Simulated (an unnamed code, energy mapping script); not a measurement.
# Spin model of GdCd2 from collinear orders, part 2 of 3

Wanted: the magnetic order of GdCd2, its couplings and an estimate of its ordering temperature, by PBE+U (6 eV).

PBE with U = 6 eV on Gd f, ortho-atomic projectors; plane waves, U on orthogonalised atomic orbitals unless named otherwise, collinear spin, no spin–orbit coupling.

So far. Step 4 (Order 1: parallel, cell A of 6 atoms): The run ends ferromagnetic.

### Step 5. Order 2: compensated +−, cell A of 6 atoms

This order reverses 2 of the 2 neighbours at 3.48 Å, 4 of the 6 neighbours at 4.96 Å and 4 of the 12 neighbours at 6.06 Å, counted for an average magnetic atom.

Contents of input.yaml:

```yaml
crystal:
  lattice:
    - [-4.964639605, 0.0, 0.0]
    - [-2.482319802, 4.299504018, 3.4808024]
    - [-2.482319802, 4.299504018, -3.4808024]
  atoms:
    - { symbol: Gd, position: [0.0, 0.0, 0.0], spin: 7.0 }
    - { symbol: Gd, position: [0.0, 0.5, 0.5], spin: -7.0 }
    - { symbol: Cd, position: [0.333333333, 0.416666666, 0.916666666] }
    - { symbol: Cd, position: [0.333333333, 0.916666667, 0.416666667] }
    - { symbol: Cd, position: [0.666666667, 0.583333333, 0.083333334] }
    - { symbol: Cd, position: [0.666666667, 0.083333334, 0.583333333] }
magnetization:
  spin_polarized: true
kpoints:
  mp_grid: { grid: [9, 9, 9] }
hamiltonian:
  xc: pbe
  hubbard:
    sites:
      - { species: Gd, l: f, u_eff: 6.0 }
      - { site: 0, l: f, u_eff: 6.0, starting_ns: [{ spin: up, occupation_matrix: gd1_major }, { spin: down, occupation_matrix: gd1_minor }] }
      - { site: 1, l: f, u_eff: 6.0, starting_ns: [{ spin: up, occupation_matrix: gd1_minor }, { spin: down, occupation_matrix: gd1_major }] }
    projectors: ortho-atomic
    occupation_matrices:
      gd1_major:
        matrix:
          - [0.999, 0.0, 0.0, 0.0, 0.0, 0.0, 0.0]
          - [0.0, 0.999, 0.0, 0.0, 0.0, 0.0, 0.0]
          - [0.0, 0.0, 0.999, 0.0, 0.0, 0.0, 0.0]
          - [0.0, 0.0, 0.0, 0.999, 0.0, 0.0, 0.0]
          - [0.0, 0.0, 0.0, 0.0, 0.999, 0.0, 0.0]
          - [0.0, 0.0, 0.0, 0.0, 0.0, 0.999, 0.0]
          - [0.0, 0.0, 0.0, 0.0, 0.0, 0.0, 0.999]
      gd1_minor:
        matrix:
          - [0.001, 0.0, 0.0, 0.0, 0.0, 0.0, 0.0]
          - [0.0, 0.002, 0.0, 0.0, 0.0, 0.0, 0.0]
          - [0.0, 0.0, 0.002, 0.0, 0.0, 0.0, 0.0]
          - [0.0, 0.0, 0.0, 0.003, 0.0, 0.0, 0.0]
          - [0.0, 0.0, 0.0, 0.0, 0.003, 0.0, 0.0]
          - [0.0, 0.0, 0.0, 0.0, 0.0, 0.002, 0.0]
          - [0.0, 0.0, 0.0, 0.0, 0.0, 0.0, 0.001]
scf:
  occupations: { method: fermi_dirac, width: 0.1 }
output:
  eigenvalues: true
  write_density: true
  write_potential: true
  elf: true
  volumetric_format: npy
```

Run with:

```bash
dft run input.yaml --threads 4 --pin off --max-ram 8192MiB --backend cpu --events-out ev --progress --plain --runs-dir out
```

Numbers of over 12 decimals in the logs are rounded to 6 here.

What it wrote:

```text
[...]
Crystal: 6 atoms, lattice volume = 148.599 Å³
Basis set: ecut = 420 eV, 2917 PW (Γ)
Bands: 78, of which v1, the nominal top of the filled ones, is band 58 counted from 1 (57 counted from 0)
Symmetry: 8 space group operations
[...]
k-points: 125 of 729
[...]
Starting moments: Σ|m| = 14 μB on 2 of 6 sites
Starting magnetic order: antiferromagnet; a translation exchanges its spin sublattices: spin-degenerate at every k-point
[...]
the translation (0, 0.5, 0.5) carries every atom to within crystal.symmetry.tolerance of an atom of its element with the starting moment reversed, but both spin channels are solved: the dense FFT box has an odd point count along it
SCF iter   1: F=—  HF=-51685.071933 eV  |F-HF|=—  |Δ(HF+E_count)|=         —  Δρ=3.59e-2 (↑3.58e-2 ↓3.59e-2)  dr2=4.04e0  dr2_m=8.79e-1  M=-0.000 μB ∫|m|=14.657 μB  β_m=1.00  ethr=3.10e-3  ⟨swp⟩=5.0  Hψ=61020  notcnv=0  defer=839
[...]
SCF iter  12: F=-51683.978920 eV  HF=-51683.978920 eV  |F-HF|=4.31e-9  |Δ(HF+E_count)|=   6.25e-8  Δρ=1.51e-6 (↑1.51e-6 ↓1.51e-6)  dr2=1.90e-8  dr2_m=3.17e-11  M=0.000 μB ∫|m|=14.940 μB  ethr=8.62e-11  ⟨swp⟩=9.8  Hψ=64074  notcnv=0
SCF 1 converged in 12 iterations: F = -51683.978920 eV  dr2 = 1.90e-8
[...]
SCF converged after 12 iterations
Magnetization: 0.0000 μB (58.0000 up, 58.0000 down)
Absolute magnetization: 14.9504 μB (∫|ρ↑−ρ↓|, with the PAW one-centre terms)
[...]
Per-site moments (μB) at R_I (Å): [(7.223010, 1.383252), (-7.223010, 1.383252), (4.038951786420641e-9, 1.182364), (4.038951995765434e-9, 1.182364), (4.0389517856489476e-9, 1.182364), (4.038952010307438e-9, 1.182364)]
Free energy (F): -51683.978920 eV
[...]
Internal energy: -51683.828289 eV  (E = F + TS)
E sigma→0 (E₀):  -51683.903605 eV
Entropy (-TS):   -0.150631 eV (-25.105 meV/atom)
Fermi energy:    13.900214 eV
[...]
--- Specified on-site occupations, and those of the state reported ---
  electrons in the specified blocks: 14.0140 specified, 14.0172 found
[...]
--- Band table (eV; the first three rows and the last of 250) ---
  k-point 0 ↑: bands = [... 54 lower, 12.6818, 12.7998, 12.9357, 13.1834, 13.3102, 13.6741, 15.1331, 16.5342, ... 16 higher]
  k-point 1 ↑: bands = [... 54 lower, 12.7441, 12.8017, 12.9970, 13.1632, 13.6733, 13.7523, 15.3434, 16.4950, ... 16 higher]
  k-point 2 ↑: bands = [... 54 lower, 12.5865, 12.9159, 13.1688, 13.3494, 13.8964, 14.2437, 15.8202, 16.1650, ... 16 higher]
  k-point 124 ↓: bands = [... 54 lower, 11.2451, 11.6842, 12.5552, 13.7023, 13.8149, 14.5319, 15.5910, 15.9085, ... 16 higher]
Occupation matrices written to <dir>
```

Elapsed: 96 s, on 4 threads of Arm Neoverse N1, shared host; peak memory 2.3 GiB.

Spin moment in the sphere by atom:

```
atom  spin moment in the sphere (μB)
 Gd1                            7.22
 Gd2                           -7.22
 Cd3                            0.00
 Cd4                            0.00
 Cd5                            0.00
 Cd6                            0.00
```

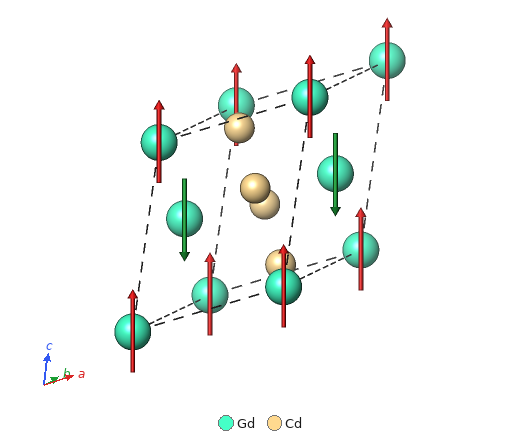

Spin moment in the sphere as arrows, the longest 7.22 μB. Up and down stand for the sign. Arrows give size and sign along the axis of quantisation, drawn up and down the page. The two directions have two colours. Some periodic images of atoms are drawn too.

The run ends antiferromagnetic, 46.19 meV a magnetic atom above the parallel order of its cell (energies taken at zero occupation width, not the printed F).

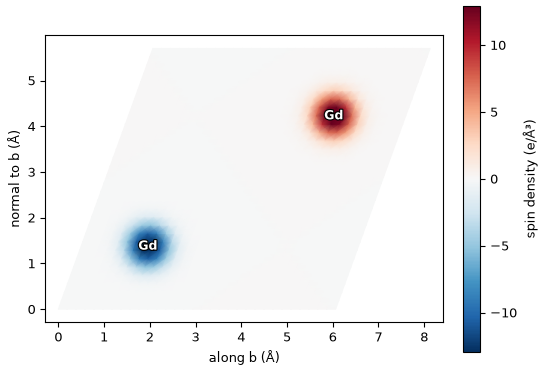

Spin density in the bc plane at fractional x = 0.000, with atoms of Gd within 0.2 Å of it. The map starts off the cell's origin, so that atoms lie inside it.

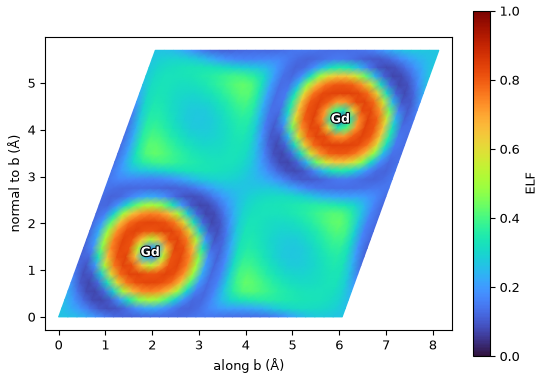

ELF in the bc plane at fractional x = 0.000, with atoms of Gd within 0.2 Å of it. It is the smooth field of the valence electrons, not physical close to the nuclei. The map starts off the cell's origin, so that atoms lie inside it.

### Step 6. Run 3 (parallel; cell B, 6 atoms)

The parallel order again, as the reference for this cell.

This run holds the same structure in another cell (a 4.965 → 3.481 Å, b 6.063 → 4.965 Å, c 6.063 → 8.599 Å, α 70.1 → 90.0°, β 65.8 → 90.0°, γ 65.8 → 90.0°).

Contents of input.yaml:

```yaml
crystal:
  lattice:
    - [0.0, 0.0, 3.4808024]
    - [4.964639605, 0.0, 0.0]
    - [1.0e-09, 8.599008036, 0.0]
  atoms:
    - { symbol: Gd, position: [0.0, 0.0, 0.0], spin: 7.0 }
    - { symbol: Gd, position: [0.0, 0.5, 0.5], spin: 7.0 }
    - { symbol: Cd, position: [0.5, 0.500000001, 0.166666666] }
    - { symbol: Cd, position: [0.5, 0.0, 0.666666667] }
    - { symbol: Cd, position: [0.5, 0.0, 0.333333334] }
    - { symbol: Cd, position: [0.5, 0.5, 0.833333333] }
magnetization:
  spin_polarized: true
kpoints:
  mp_grid: { grid: [11, 8, 5] }
hamiltonian:
  xc: pbe
  hubbard:
    sites:
      - { species: Gd, l: f, u_eff: 6.0 }
      - { site: 0, l: f, u_eff: 6.0, starting_ns: [{ spin: up, occupation_matrix: gd1_major }, { spin: down, occupation_matrix: gd1_minor }] }
      - { site: 1, l: f, u_eff: 6.0, starting_ns: [{ spin: up, occupation_matrix: gd1_major }, { spin: down, occupation_matrix: gd1_minor }] }
    projectors: ortho-atomic
    occupation_matrices:
      gd1_major:
        matrix:
          - [0.999, 0.0, 0.0, 0.0, 0.0, 0.0, 0.0]
          - [0.0, 0.999, 0.0, 0.0, 0.0, 0.0, 0.0]
          - [0.0, 0.0, 0.999, 0.0, 0.0, 0.0, 0.0]
          - [0.0, 0.0, 0.0, 0.999, 0.0, 0.0, 0.0]
          - [0.0, 0.0, 0.0, 0.0, 0.999, 0.0, 0.0]
          - [0.0, 0.0, 0.0, 0.0, 0.0, 0.999, 0.0]
          - [0.0, 0.0, 0.0, 0.0, 0.0, 0.0, 0.999]
      gd1_minor:
        matrix:
          - [0.001, 0.0, 0.0, 0.0, 0.0, 0.0, 0.0]
          - [0.0, 0.002, 0.0, 0.0, 0.0, 0.0, 0.0]
          - [0.0, 0.0, 0.002, 0.0, 0.0, 0.0, 0.0]
          - [0.0, 0.0, 0.0, 0.003, 0.0, 0.0, 0.0]
          - [0.0, 0.0, 0.0, 0.0, 0.003, 0.0, 0.0]
          - [0.0, 0.0, 0.0, 0.0, 0.0, 0.002, 0.0]
          - [0.0, 0.0, 0.0, 0.0, 0.0, 0.0, 0.001]
scf:
  occupations: { method: fermi_dirac, width: 0.1 }
output:
  eigenvalues: true
```

What it wrote:

```text
[...]
Crystal: 6 atoms, lattice volume = 148.599 Å³
Basis set: ecut = 420 eV, 2919 PW (Γ)
Bands: 78, of which v1, the nominal top of the filled ones, is band 58 counted from 1 (57 counted from 0)
Symmetry: 16 space group operations
[...]
k-points: 90 of 440
[...]
Starting moments: Σ|m| = 14 μB on 2 of 6 sites
[...]
k-point 1 ↑: bands = [... 54 lower, 5.6469, 5.6966, 5.7301, 5.7577, 6.5174, 8.0066, 9.7325, 12.3370, ... 16 higher]
  k-point 2 ↑: bands = [... 54 lower, 5.6550, 5.6797, 5.6928, 5.7100, 6.8184, 7.3218, 10.6524, 11.5411, ... 16 higher]
  k-point 89 ↓: bands = [... 54 lower, 16.5180, 16.5180, 16.5504, 16.5504, 16.5696, 16.5696, 16.5751, 16.5751, ... 16 higher]
Occupation matrices written to <dir>
[key lines of the parts left out:]
SCF converged after 12 iterations
Magnetization: 15.4026 μB (65.7013 up, 50.2987 down)
Free energy (F): -51684.064760 eV
Fermi energy:    13.869023 eV
```

The job ended after 71 s (4 threads; peak memory 1.8 GiB; 4.6 min of CPU time).

The run ends ferromagnetic. For each magnetic atom its energy differs from the parallel run of the first cell by -0.63 meV, an error that one common reference would have brought in.

### Step 7. Compensated +− start in cell B (6 atoms)

This order reverses 0 of the 2 neighbours at 3.48 Å, 4 of the 6 neighbours at 4.96 Å and 8 of the 12 neighbours at 6.06 Å, counted for an average magnetic atom.

Changes to input.yaml since step 6:

```diff
@@ -7,3 +7,3 @@
     - { symbol: Gd, position: [0.0, 0.0, 0.0], spin: 7.0 }
-    - { symbol: Gd, position: [0.0, 0.5, 0.5], spin: 7.0 }
+    - { symbol: Gd, position: [0.0, 0.5, 0.5], spin: -7.0 }
     - { symbol: Cd, position: [0.5, 0.500000001, 0.166666666] }
@@ -22,3 +22,3 @@
       - { site: 0, l: f, u_eff: 6.0, starting_ns: [{ spin: up, occupation_matrix: gd1_major }, { spin: down, occupation_matrix: gd1_minor }] }
-      - { site: 1, l: f, u_eff: 6.0, starting_ns: [{ spin: up, occupation_matrix: gd1_major }, { spin: down, occupation_matrix: gd1_minor }] }
+      - { site: 1, l: f, u_eff: 6.0, starting_ns: [{ spin: up, occupation_matrix: gd1_minor }, { spin: down, occupation_matrix: gd1_major }] }
     projectors: ortho-atomic
```

What it wrote:

```text
[...]
Crystal: 6 atoms, lattice volume = 148.599 Å³
Basis set: ecut = 420 eV, 2919 PW (Γ)
Bands: 78, of which v1, the nominal top of the filled ones, is band 58 counted from 1 (57 counted from 0)
Symmetry: 8 space group operations
[...]
k-points: 90 of 440
[...]
Starting moments: Σ|m| = 14 μB on 2 of 6 sites
[...]
k-point 1 ↑: bands = [... 54 lower, 12.4988, 12.8928, 12.9690, 13.5121, 14.0884, 15.6161, 15.6973, 16.0438, ... 16 higher]
  k-point 2 ↑: bands = [... 54 lower, 11.6860, 12.9332, 13.0686, 13.3459, 14.1744, 15.8483, 16.3056, 16.3326, ... 16 higher]
  k-point 89 ↓: bands = [... 54 lower, 11.9350, 12.6804, 12.8938, 13.2376, 13.2684, 13.4157, 13.5543, 16.2349, ... 16 higher]
Occupation matrices written to <dir>
[key lines of the parts left out:]
SCF converged after 12 iterations
Magnetization: 0.0000 μB (58.0000 up, 58.0000 down)
Free energy (F): -51684.041765 eV
Fermi energy:    13.876275 eV
```

It took 38 s on 4 threads; peak memory 1.7 GiB; 2.5 min of CPU time.

The run ends antiferromagnetic, 14.11 meV a magnetic atom above the parallel order of its cell (energies taken at zero occupation width, not the printed F).

### Step 8. Run 5 (parallel; cell C, 6 atoms)

A new cell needs its own zero of energy.

This run holds the same structure in another cell (a 3.481 → 4.965 Å, c 8.599 → 6.962 Å, γ 90.0 → 120.0°).

Contents of input.yaml:

```yaml
crystal:
  lattice:
    - [4.964639605, 0.0, 0.0]
    - [-2.482319802, 4.299504018, 0.0]
    - [0.0, 0.0, 6.9616048]
  atoms:
    - { symbol: Gd, position: [0.0, 0.0, 0.0], spin: 7.0 }
    - { symbol: Gd, position: [0.0, 0.0, 0.5], spin: 7.0 }
    - { symbol: Cd, position: [0.666666667, 0.333333333, 0.25] }
    - { symbol: Cd, position: [0.666666667, 0.333333333, 0.75] }
    - { symbol: Cd, position: [0.333333333, 0.666666667, 0.25] }
    - { symbol: Cd, position: [0.333333333, 0.666666667, 0.75] }
magnetization:
  spin_polarized: true
kpoints:
  mp_grid: { grid: [9, 9, 6] }
hamiltonian:
  xc: pbe
  hubbard:
    sites:
      - { species: Gd, l: f, u_eff: 6.0 }
      - { site: 0, l: f, u_eff: 6.0, starting_ns: [{ spin: up, occupation_matrix: gd1_major }, { spin: down, occupation_matrix: gd1_minor }] }
      - { site: 1, l: f, u_eff: 6.0, starting_ns: [{ spin: up, occupation_matrix: gd1_major }, { spin: down, occupation_matrix: gd1_minor }] }
    projectors: ortho-atomic
    occupation_matrices:
      gd1_major:
        matrix:
          - [0.999, 0.0, 0.0, 0.0, 0.0, 0.0, 0.0]
          - [0.0, 0.999, 0.0, 0.0, 0.0, 0.0, 0.0]
          - [0.0, 0.0, 0.999, 0.0, 0.0, 0.0, 0.0]
          - [0.0, 0.0, 0.0, 0.999, 0.0, 0.0, 0.0]
          - [0.0, 0.0, 0.0, 0.0, 0.999, 0.0, 0.0]
          - [0.0, 0.0, 0.0, 0.0, 0.0, 0.999, 0.0]
          - [0.0, 0.0, 0.0, 0.0, 0.0, 0.0, 0.999]
      gd1_minor:
        matrix:
          - [0.001, 0.0, 0.0, 0.0, 0.0, 0.0, 0.0]
          - [0.0, 0.002, 0.0, 0.0, 0.0, 0.0, 0.0]
          - [0.0, 0.0, 0.002, 0.0, 0.0, 0.0, 0.0]
          - [0.0, 0.0, 0.0, 0.003, 0.0, 0.0, 0.0]
          - [0.0, 0.0, 0.0, 0.0, 0.003, 0.0, 0.0]
          - [0.0, 0.0, 0.0, 0.0, 0.0, 0.002, 0.0]
          - [0.0, 0.0, 0.0, 0.0, 0.0, 0.0, 0.001]
scf:
  occupations: { method: fermi_dirac, width: 0.1 }
output:
  eigenvalues: true
```

What it wrote:

```text
[...]
Crystal: 6 atoms, lattice volume = 148.599 Å³
Basis set: ecut = 420 eV, 2909 PW (Γ)
Bands: 78, of which v1, the nominal top of the filled ones, is band 58 counted from 1 (57 counted from 0)
Symmetry: 48 space group operations
[...]
k-points: 48 of 486
[...]
Starting moments: Σ|m| = 14 μB on 2 of 6 sites
[...]
k-point 1 ↑: bands = [... 54 lower, 5.5357, 5.6242, 5.6242, 5.8615, 6.5349, 9.0405, 11.4681, 12.8539, ... 16 higher]
  k-point 2 ↑: bands = [... 54 lower, 5.5590, 5.6051, 5.6051, 5.7741, 6.8685, 8.1455, 12.6796, 13.1750, ... 16 higher]
  k-point 47 ↓: bands = [... 54 lower, 16.3013, 16.3013, 16.5598, 16.5598, 16.5598, 16.5598, 16.5953, 16.5953, ... 16 higher]
Occupation matrices written to <dir>
[key lines of the parts left out:]
SCF converged after 12 iterations
Magnetization: 15.3668 μB (65.6834 up, 50.3166 down)
Free energy (F): -51684.064136 eV
Fermi energy:    13.866541 eV
```

Elapsed: 37 s, on 4 threads; peak memory 1.2 GiB.

The run ends ferromagnetic. For each magnetic atom its energy differs from the parallel run of the first cell by 0.72 meV, an error that one common reference would have brought in.

### Step 9. Order 6: compensated +−, cell C of 6 atoms

This order reverses 2 of the 2 neighbours at 3.48 Å, 0 of the 6 neighbours at 4.96 Å and 12 of the 12 neighbours at 6.06 Å, counted for an average magnetic atom.

Changes to input.yaml since step 8:

```diff
@@ -7,3 +7,3 @@
     - { symbol: Gd, position: [0.0, 0.0, 0.0], spin: 7.0 }
-    - { symbol: Gd, position: [0.0, 0.0, 0.5], spin: 7.0 }
+    - { symbol: Gd, position: [0.0, 0.0, 0.5], spin: -7.0 }
     - { symbol: Cd, position: [0.666666667, 0.333333333, 0.25] }
@@ -22,3 +22,3 @@
       - { site: 0, l: f, u_eff: 6.0, starting_ns: [{ spin: up, occupation_matrix: gd1_major }, { spin: down, occupation_matrix: gd1_minor }] }
-      - { site: 1, l: f, u_eff: 6.0, starting_ns: [{ spin: up, occupation_matrix: gd1_major }, { spin: down, occupation_matrix: gd1_minor }] }
+      - { site: 1, l: f, u_eff: 6.0, starting_ns: [{ spin: up, occupation_matrix: gd1_minor }, { spin: down, occupation_matrix: gd1_major }] }
     projectors: ortho-atomic
```

What it wrote:

```text
[...]
Crystal: 6 atoms, lattice volume = 148.599 Å³
Basis set: ecut = 420 eV, 2909 PW (Γ)
Bands: 78, of which v1, the nominal top of the filled ones, is band 58 counted from 1 (57 counted from 0)
Symmetry: 24 space group operations
[...]
k-points: 48 of 486
[...]
Starting moments: Σ|m| = 14 μB on 2 of 6 sites
[...]
k-point 1 ↑: bands = [... 54 lower, 13.0391, 13.0391, 13.8208, 14.4380, 14.4380, 15.1896, 15.3423, 15.3423, ... 16 higher]
  k-point 2 ↑: bands = [... 54 lower, 13.3421, 13.3421, 14.1356, 14.5977, 14.5977, 14.7097, 14.7097, 15.3728, ... 16 higher]
  k-point 47 ↓: bands = [... 54 lower, 9.9011, 11.9823, 12.1271, 14.6309, 14.6309, 14.6820, 14.6820, 15.3873, ... 16 higher]
Occupation matrices written to <dir>
[key lines of the parts left out:]
SCF converged after 12 iterations
Magnetization: 0.0000 μB (58.0000 up, 58.0000 down)
Free energy (F): -51683.962971 eV
Fermi energy:    13.908297 eV
```

Run time: 20 s. Hardware: 4 threads; peak memory 1.1 GiB; 77 s of CPU time.

The run ends antiferromagnetic, 53.25 meV a magnetic atom above the parallel order of its cell (energies taken at zero occupation width, not the printed F).

### Step 10. Order 7: parallel, cell D of 9 atoms

A new cell needs its own zero of energy.

Contents of input.yaml:

```yaml
crystal:
  lattice:
    - [4.964639605, 0.0, 0.0]
    - [2.482319802, -4.299504018, -3.4808024]
    - [2.482319803, 4.299504018, -6.9616048]
  atoms:
    - { symbol: Gd, position: [0.0, 0.0, 0.0], spin: 7.0 }
    - { symbol: Gd, position: [0.333333333, 0.666666667, 0.666666667], spin: 7.0 }
    - { symbol: Gd, position: [0.666666667, 0.333333333, 0.333333333], spin: 7.0 }
    - { symbol: Cd, position: [0.722222223, 0.611111111, 0.944444444] }
    - { symbol: Cd, position: [0.055555556, 0.277777778, 0.611111111] }
    - { symbol: Cd, position: [0.388888889, 0.944444445, 0.277777778] }
    - { symbol: Cd, position: [0.277777777, 0.388888889, 0.055555556] }
    - { symbol: Cd, position: [0.611111111, 0.055555555, 0.722222222] }
    - { symbol: Cd, position: [0.944444444, 0.722222222, 0.388888889] }
magnetization:
  spin_polarized: true
kpoints:
  mp_grid: { grid: [9, 9, 9] }
hamiltonian:
  xc: pbe
  hubbard:
    sites:
      - { species: Gd, l: f, u_eff: 6.0 }
      - { site: 0, l: f, u_eff: 6.0, starting_ns: [{ spin: up, occupation_matrix: gd1_major }, { spin: down, occupation_matrix: gd1_minor }] }
      - { site: 1, l: f, u_eff: 6.0, starting_ns: [{ spin: up, occupation_matrix: gd1_major }, { spin: down, occupation_matrix: gd1_minor }] }
      - { site: 2, l: f, u_eff: 6.0, starting_ns: [{ spin: up, occupation_matrix: gd1_major }, { spin: down, occupation_matrix: gd1_minor }] }
    projectors: ortho-atomic
    occupation_matrices:
      gd1_major:
        matrix:
          - [0.999, 0.0, 0.0, 0.0, 0.0, 0.0, 0.0]
          - [0.0, 0.999, 0.0, 0.0, 0.0, 0.0, 0.0]
          - [0.0, 0.0, 0.999, 0.0, 0.0, 0.0, 0.0]
          - [0.0, 0.0, 0.0, 0.999, 0.0, 0.0, 0.0]
          - [0.0, 0.0, 0.0, 0.0, 0.999, 0.0, 0.0]
          - [0.0, 0.0, 0.0, 0.0, 0.0, 0.999, 0.0]
          - [0.0, 0.0, 0.0, 0.0, 0.0, 0.0, 0.999]
      gd1_minor:
        matrix:
          - [0.001, 0.0, 0.0, 0.0, 0.0, 0.0, 0.0]
          - [0.0, 0.002, 0.0, 0.0, 0.0, 0.0, 0.0]
          - [0.0, 0.0, 0.002, 0.0, 0.0, 0.0, 0.0]
          - [0.0, 0.0, 0.0, 0.003, 0.0, 0.0, 0.0]
          - [0.0, 0.0, 0.0, 0.0, 0.003, 0.0, 0.0]
          - [0.0, 0.0, 0.0, 0.0, 0.0, 0.002, 0.0]
          - [0.0, 0.0, 0.0, 0.0, 0.0, 0.0, 0.001]
scf:
  occupations: { method: fermi_dirac, width: 0.1 }
output:
  eigenvalues: true
```

What it wrote:

```text
[...]
Crystal: 9 atoms, lattice volume = 222.898 Å³
Basis set: ecut = 420 eV, 4373 PW (Γ)
Bands: 117, of which v1, the nominal top of the filled ones, is band 87 counted from 1 (86 counted from 0)
Symmetry: 12 space group operations
[...]
k-points: 205 of 729
[...]
Starting moments: Σ|m| = 21 μB on 3 of 9 sites
[...]
k-point 1 ↑: bands = [... 83 lower, 5.7235, 5.7812, 5.8077, 5.8720, 6.4577, 8.5465, 9.4205, 11.4062, ... 26 higher]
  k-point 2 ↑: bands = [... 83 lower, 5.7099, 5.7254, 5.8417, 5.9015, 6.5657, 8.0986, 9.7504, 11.5098, ... 26 higher]
  k-point 204 ↓: bands = [... 83 lower, 16.4655, 16.5132, 16.5216, 16.5325, 16.5486, 16.5533, 16.5679, 16.5697, ... 26 higher]
Occupation matrices written to <dir>
[key lines of the parts left out:]
SCF converged after 12 iterations
Magnetization: 23.0534 μB (98.5267 up, 75.4733 down)
Free energy (F): -77526.097842 eV
Fermi energy:    13.868136 eV
```

It took 6.3 min on 4 threads; peak memory 7 GiB.

The run ends ferromagnetic. For each magnetic atom its energy differs from the parallel run of the first cell by -0.51 meV, an error that one common reference would have brought in.

(Continued in part 3 of 3.)

[Logs and program files are shortened in this print: banners, set-up blocks, solver, clock and traceback lines can be left out without a mark of their own.]

[Logs are printed without paths, hosts, clocks, repeated set-up lines and the standing remarks that a program may print on its own settings, such as how far it seeks lower states.]

[Hosts, paths, dates, database ids (printed as entryN), source tags and the programs' standing remarks are cut or masked in the printed files.]

[Where a cell is said to come from a database of computed structures, the database is the Materials Project.]
